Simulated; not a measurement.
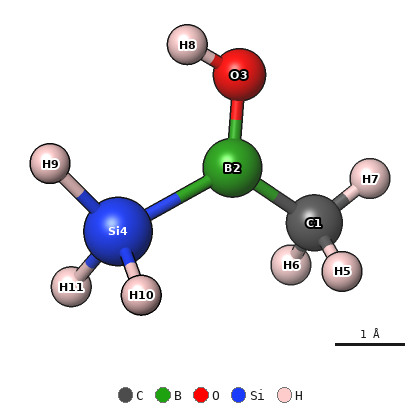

**Figure 1.** The starting structure (ball-and-stick view, seen at a tilt; atoms are numbered from 1 in the order of the input). Bond lengths as drawn: B–C 1.56 Å, B–O 1.36 Å, B–Si 2.04 Å, C–H 1.09 to 1.10 Å, H–O 0.96 Å and H–Si 1.49 Å.

**Run report: CH7BOSi, molecular dynamics (part 1 of 2)**

System: CH7BOSi.
Method: RKS PBE/6-31G*.

The geometry comes from this level: PBE0-D4/def2-TZVP. Figures and captions count atoms from 1; the log counts them from 0 in places.

### The program's output
```
Functional definition: PBE
  name "PBE"
  cite "Perdew, Burke & Ernzerhof, Phys. Rev. Lett. 77, 3865 (1996) doi:10.1103/PhysRevLett.77.3865"
  parent pbe
  parameter kappa = 0.804
  parameter beta = 0.06672455060314922
  exchange = pbe_x(kappa = kappa, mu = beta*pi^2/3)
  correlation = pbe_c(beta = beta)
965 factors; their error is unknown
mean field evaluation 1: about -11734.9411 eV, gradient 6.3e1 eV
mean field evaluation 2: about -11716.2817 eV, gradient 1.1e2 eV
mean field evaluation 4: about -11743.2163 eV, gradient 6.0e0 eV
mean field evaluation 8: about -11743.2300 eV, gradient 2.2e-1 eV
mean field evaluation 16: about -11743.2301 eV, gradient 6.9e-5 eV
mean field -11743.23011007 eV, -431.5557466979 hartree, gradient 6.9e-5 eV, S^2 0.000000; 0 other end points of the search recorded, 0 dependent functions left out
the calculation of the forces begins
reference -11743.23014165 eV, -431.5557478585 hartree; 20, 20 occupied and 58, 58 virtual orbitals, 965 factors
md step     0: t =     0.00 fs  T =   500.0 K  F+E_penalty+E_count = -11743.23011007 eV  E_kin = 0.581670 eV  conserved = -11742.64844008 eV  (25 SCF iters)
these checks for a lower state are left out or cut short: starts, cluster_reference, orbital_swaps, neighbouring_geometries, increment
965 factors; their error is unknown
mean field -11743.12159566 eV, -431.5517588669 hartree, gradient 1.2e-5 eV, S^2 0.000000; 0 other end points of the search recorded, 0 dependent functions left out
[... from here on the field's lines of each further geometry are left out, up to the last ...]
md step     1: t =     2.00 fs  T =   430.6 K  F+E_penalty+E_count = -11743.12159566 eV  E_kin = 0.500879 eV  conserved = -11742.62071632 eV  (27 SCF iters)
md step     2: t =     4.00 fs  T =   369.8 K  F+E_penalty+E_count = -11743.05889545 eV  E_kin = 0.430187 eV  conserved = -11742.62870808 eV  (27 SCF iters)
md step     3: t =     6.00 fs  T =   297.9 K  F+E_penalty+E_count = -11742.97086855 eV  E_kin = 0.346533 eV  conserved = -11742.62433590 eV  (29 SCF iters)
md step     4: t =     8.00 fs  T =   237.9 K  F+E_penalty+E_count = -11742.90668933 eV  E_kin = 0.276728 eV  conserved = -11742.62996145 eV  (29 SCF iters)
md step     5: t =    10.00 fs  T =   203.5 K  F+E_penalty+E_count = -11742.84953699 eV  E_kin = 0.236706 eV  conserved = -11742.61283063 eV  (29 SCF iters)
md step     6: t =    12.00 fs  T =   241.1 K  F+E_penalty+E_count = -11742.90743482 eV  E_kin = 0.280513 eV  conserved = -11742.62692132 eV  (29 SCF iters)
md step     7: t =    14.00 fs  T =   267.2 K  F+E_penalty+E_count = -11742.93018132 eV  E_kin = 0.310844 eV  conserved = -11742.61933769 eV  (29 SCF iters)
md step     8: t =    16.00 fs  T =   309.6 K  F+E_penalty+E_count = -11742.99956227 eV  E_kin = 0.360151 eV  conserved = -11742.63941155 eV  (28 SCF iters)
md step     9: t =    18.00 fs  T =   277.0 K  F+E_penalty+E_count = -11742.92311247 eV  E_kin = 0.322272 eV  conserved = -11742.60084052 eV  (28 SCF iters)
md step    10: t =    20.00 fs  T =   332.3 K  F+E_penalty+E_count = -11743.02426906 eV  E_kin = 0.386625 eV  conserved = -11742.63764455 eV  (30 SCF iters)
md step    11: t =    22.00 fs  T =   308.3 K  F+E_penalty+E_count = -11742.97620965 eV  E_kin = 0.358674 eV  conserved = -11742.61753543 eV  (29 SCF iters)
md step    12: t =    24.00 fs  T =   286.5 K  F+E_penalty+E_count = -11742.96470405 eV  E_kin = 0.333322 eV  conserved = -11742.63138202 eV  (29 SCF iters)
md step    13: t =    26.00 fs  T =   231.3 K  F+E_penalty+E_count = -11742.87535613 eV  E_kin = 0.269136 eV  conserved = -11742.60621972 eV  (29 SCF iters)
md step    14: t =    28.00 fs  T =   228.8 K  F+E_penalty+E_count = -11742.89617601 eV  E_kin = 0.266183 eV  conserved = -11742.62999307 eV  (29 SCF iters)
md step    15: t =    30.00 fs  T =   221.8 K  F+E_penalty+E_count = -11742.87501009 eV  E_kin = 0.258048 eV  conserved = -11742.61696170 eV  (30 SCF iters)
md step    16: t =    32.00 fs  T =   252.8 K  F+E_penalty+E_count = -11742.92357516 eV  E_kin = 0.294149 eV  conserved = -11742.62942648 eV  (30 SCF iters)
md step    17: t =    34.00 fs  T =   266.1 K  F+E_penalty+E_count = -11742.91676442 eV  E_kin = 0.309601 eV  conserved = -11742.60716294 eV  (28 SCF iters)
md step    18: t =    36.00 fs  T =   342.4 K  F+E_penalty+E_count = -11743.04252554 eV  E_kin = 0.398341 eV  conserved = -11742.64418445 eV  (29 SCF iters)
md step    19: t =    38.00 fs  T =   312.7 K  F+E_penalty+E_count = -11742.98437430 eV  E_kin = 0.363741 eV  conserved = -11742.62063333 eV  (28 SCF iters)
the calculation of the forces begins
reference -11742.97567369 eV, -431.5463963332 hartree; 20, 20 occupied and 58, 58 virtual orbitals, 965 factors
965 factors; their error is unknown
mean field evaluation 192: about -11742.9756 eV, gradient 1.5e-4 eV
mean field -11742.97564147 eV, -431.5463951494 hartree, gradient 1.6e-5 eV, S^2 0.000000; 1 other end points of the search recorded, 0 dependent functions left out
the calculation of the forces begins
reference -11742.97567369 eV, -431.5463963332 hartree; 20, 20 occupied and 58, 58 virtual orbitals, 965 factors
md step    20: t =    40.00 fs  T =   298.3 K  F+E_penalty+E_count = -11742.97564147 eV  E_kin = 0.347058 eV  conserved = -11742.62858387 eV  (28 SCF iters)
```

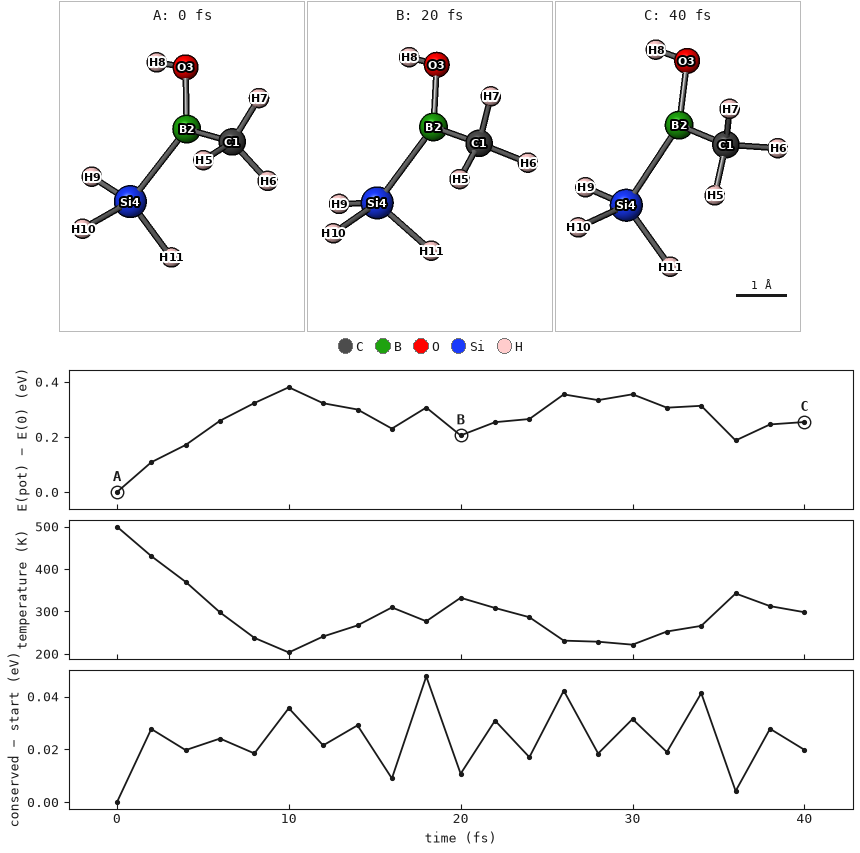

**Figure 2.** Frames of the molecular dynamics (ball-and-stick, seen at a tilt) above the curves, on which the letters mark them. The trajectory kept here has 21 frames over 40 fs. The temperature starts at 500 K, ranges from 203 to 500 K and averages 280 K over the second half. The potential energy ends 0.254 eV above its first value. The conserved quantity stays within 0.048 eV. After an unweighted best fit of the last frame on the first, the root-mean-square displacement is 0.44 Å, and H5 has moved furthest (0.83 Å).

```
Total energy: -11742.97567369 eV, -431.5463963332 hartree
Atom 0 at    -1.185875     0.989412     0.233252 Å, force    -0.062688    -0.964229    -1.506048 eV/Å
Atom 1 at    -0.199633    -0.231924     0.537684 Å, force    -0.949312     0.274331    -0.163092 eV/Å
Atom 2 at    -0.602971    -1.020066     1.605255 Å, force     1.436139    -0.418304    -0.258047 eV/Å
Atom 3 at     1.312429    -0.432798    -0.896041 Å, force     0.044057    -0.939911     0.180426 eV/Å
Atom 4 at    -0.776209     1.639405    -0.577608 Å, force    -0.256531     0.107417     0.557996 eV/Å
Atom 5 at    -2.131588     0.548942    -0.210627 Å, force     0.584145     0.133776     0.223741 eV/Å
Atom 6 at    -1.531060     1.537869     1.094782 Å, force    -0.018347     0.604581     0.668981 eV/Å
Atom 7 at     0.054274    -1.749800     1.796466 Å, force    -0.668225     0.574255    -0.261942 eV/Å
Atom 8 at     2.196438    -1.702582    -0.664402 Å, force    -0.422363     0.650999    -0.336032 eV/Å
Atom 9 at     2.222318     0.749588    -0.799955 Å, force     0.117479     0.130743     0.037251 eV/Å
Atom 10 at     0.774047    -0.391577    -2.360297 Å, force     0.195645    -0.153659     0.856767 eV/Å
Dipole moment:    -0.003651    -0.142352     0.156973 e Å
```

### Trajectory as extended XYZ (Å, eV, eV/Å), 19 of the 21 frames kept, from step=0 to step=20
```
11
Properties=species:S:1:pos:R:3:forces:R:3 step=0 time_fs=0.0 energy=-11743.23011 temperature=500.0
C    -1.2696    1.0156    0.2679    0.0609  -0.0781   0.0199
B    -0.2631   -0.1662    0.4544    0.2223   0.0613  -0.3039
O    -0.4478   -0.9912    1.5181   -0.7316   0.2906   0.4663
Si    1.2860   -0.4834   -0.8415   -0.1723   0.0383   0.1437
H    -0.7395    1.9747    0.2651    0.1519   0.3154   0.0029
H    -1.7609    0.9518   -0.7096   -0.1711  -0.0087  -0.3050
H    -2.0378    1.0430    1.0445   -0.2642   0.0206   0.2551
H     0.1998   -1.6977    1.5824    0.5907  -0.5714  -0.0208
H     2.0934   -1.6774   -0.4447    0.1689  -0.2005   0.0320
H     2.2080    0.6873   -0.8851    0.1845   0.1775  -0.0385
H     0.7971   -0.7135   -2.2309   -0.0400  -0.0449  -0.2518
11
Properties=species:S:1:pos:R:3:forces:R:3 step=1 time_fs=2.0 energy=-11743.12160 temperature=430.6
C    -1.2724    1.0028    0.2685   -0.2832   0.3466   1.2713
B    -0.2536   -0.1648    0.4442   -0.0869  -0.3269   0.4263
O    -0.4555   -0.9861    1.5201   -1.2861   1.1669   0.1112
Si    1.2893   -0.4869   -0.8368    0.0519   1.0637   0.0691
H    -0.7135    1.9420    0.2382    0.2029   0.4739  -0.1306
H    -1.7618    0.9246   -0.6913   -0.5450   0.0128  -0.6988
H    -2.0354    1.1220    1.1022    0.5760  -0.3665  -0.7579
H     0.1488   -1.7063    1.5841    1.2756  -1.3318   0.0756
H     2.1159   -1.6581   -0.5290    0.4210  -0.5871   0.1856
H     2.1962    0.7322   -0.9427   -0.0870  -0.2493   0.1363
H     0.7700   -0.6370   -2.2002   -0.2392  -0.2023  -0.6880
11
Properties=species:S:1:pos:R:3:forces:R:3 step=2 time_fs=4.0 energy=-11743.05890 temperature=369.8
C    -1.2761    0.9911    0.2732   -0.1604   1.1285   0.6703
B    -0.2443   -0.1645    0.4356   -0.3012  -0.6341   0.9547
O    -0.4663   -0.9781    1.5224    0.5128  -0.9809   0.1485
Si    1.2928   -0.4889   -0.8320    0.2732   1.3813  -0.4042
H    -0.6798    1.9275    0.2063   -0.1312   0.0524  -0.2043
H    -1.7835    0.8978   -0.6999   -0.2817   0.1116  -0.0055
H    -2.0109    1.1869    1.1309    0.6672  -0.6533  -0.9878
H     0.1466   -1.7659    1.5888   -0.4496   0.8815  -0.1104
H     2.1544   -1.6614   -0.6062    0.3056  -0.4707   0.1846
H     2.1810    0.7675   -0.9952   -0.2247  -0.5378   0.2988
H     0.7339   -0.5682   -2.1959   -0.2100  -0.2784  -0.5448
11
Properties=species:S:1:pos:R:3:forces:R:3 step=3 time_fs=6.0 energy=-11742.97087 temperature=297.9
C    -1.2803    0.9831    0.2801    0.6020   1.4171  -0.9747
B    -0.2362   -0.1665    0.4304   -0.5644  -0.7583   1.3150
O    -0.4758   -0.9724    1.5250    0.9608  -1.5589   0.0558
Si    1.2965   -0.4890   -0.8278    0.4325   1.0189  -1.1298
H    -0.6511    1.9149    0.1666   -0.4450  -0.2856  -0.2022
H    -1.8159    0.8754   -0.7086    0.1118   0.1958   0.7411
H    -1.9609    1.2268    1.1217   -0.0086  -0.6116  -0.2297
H     0.1271   -1.7917    1.5892   -0.8037   1.4553  -0.1179
H     2.2046   -1.6826   -0.6764   -0.1115   0.0308   0.1337
H     2.1573    0.7822   -1.0361   -0.1795  -0.5638   0.4072
H     0.6896   -0.5100   -2.2124    0.0056  -0.3396   0.0016
11
Properties=species:S:1:pos:R:3:forces:R:3 step=4 time_fs=8.0 energy=-11742.90669 temperature=237.9
C    -1.2826    0.9796    0.2838    1.6349   0.9968  -2.2765
B    -0.2301   -0.1712    0.4299   -0.8505  -0.6890   1.4921
O    -0.4831   -0.9705    1.5277   -0.1075  -0.0474  -0.1643
Si    1.3009   -0.4877   -0.8251    0.3881   0.4131  -1.6857
H    -0.6394    1.8914    0.1191   -0.4624  -0.1584  -0.1625
H    -1.8442    0.8604   -0.6890    0.1488   0.1593   0.7267
H    -1.9112    1.2432    1.1038   -0.8807  -0.2859   0.9595
H     0.0769   -1.7618    1.5851    0.3740  -0.1465   0.0698
H     2.2506   -1.7027   -0.7414   -0.4913   0.4696   0.1332
H     2.1267    0.7753   -1.0615    0.0323  -0.3082   0.4356
H     0.6456   -0.4648   -2.2289    0.2143  -0.4035   0.4721
11
Properties=species:S:1:pos:R:3:forces:R:3 step=6 time_fs=12.0 energy=-11742.90743 temperature=241.1
C    -1.2718    0.9810    0.2725    0.7172   0.5082   0.5045
B    -0.2273   -0.1874    0.4444   -0.7141  -0.2053   0.8396
O    -0.5008   -0.9637    1.5319    0.3609  -1.2385   0.3243
Si    1.3108   -0.4841   -0.8270   -0.3533  -0.3041  -1.5898
H    -0.6592    1.8461    0.0072    0.0129   0.7485  -0.0453
H    -1.8990    0.8415   -0.5951   -0.6147  -0.2440  -0.6173
H    -1.8992    1.2435    1.1671    0.4364  -0.4192  -0.4886
H     0.0611   -1.7797    1.5913   -0.1959   0.6395   0.0625
H     2.2805   -1.6836   -0.8545   -0.5018   0.4067   0.2348
H     2.0811    0.7438   -1.0642    0.5834   0.5386   0.3061
H     0.5858   -0.4223   -2.2012    0.2689  -0.4303   0.4692
11
Properties=species:S:1:pos:R:3:forces:R:3 step=7 time_fs=14.0 energy=-11742.93018 temperature=267.2
C    -1.2616    0.9844    0.2664    0.0059   0.4992   0.3764
B    -0.2301   -0.1971    0.4571   -0.3617   0.1840   0.1576
O    -0.5103   -0.9616    1.5345    0.8598  -2.3904   0.8124
Si    1.3154   -0.4829   -0.8313   -0.6304   0.1674  -1.0451
H    -0.6725    1.8589   -0.0528   -0.1734   0.4568   0.1600
H    -1.9550    0.8222   -0.5724   -0.1154  -0.2334  -0.1164
H    -1.8864    1.2222    1.1929    0.7751  -0.2665  -0.8847
H     0.0737   -1.7974    1.6013   -0.8613   1.5319  -0.0161
H     2.2641   -1.6467   -0.8986   -0.1059  -0.0911   0.2600
H     2.0873    0.7515   -1.0465    0.5219   0.4985   0.2766
H     0.5722   -0.4260   -2.1573    0.0855  -0.3564   0.0194
```

Run time: the run behind this (11 atoms in its input) needed 30 s (wall time) on 2 threads of Intel Xeon Platinum 8259CL. Launch command: `dft run in.yaml --threads 2 --pin off --events-out ev --progress --plain --max-ram 4352MiB`. The host was shared, so the time is rough. The program was a development build.
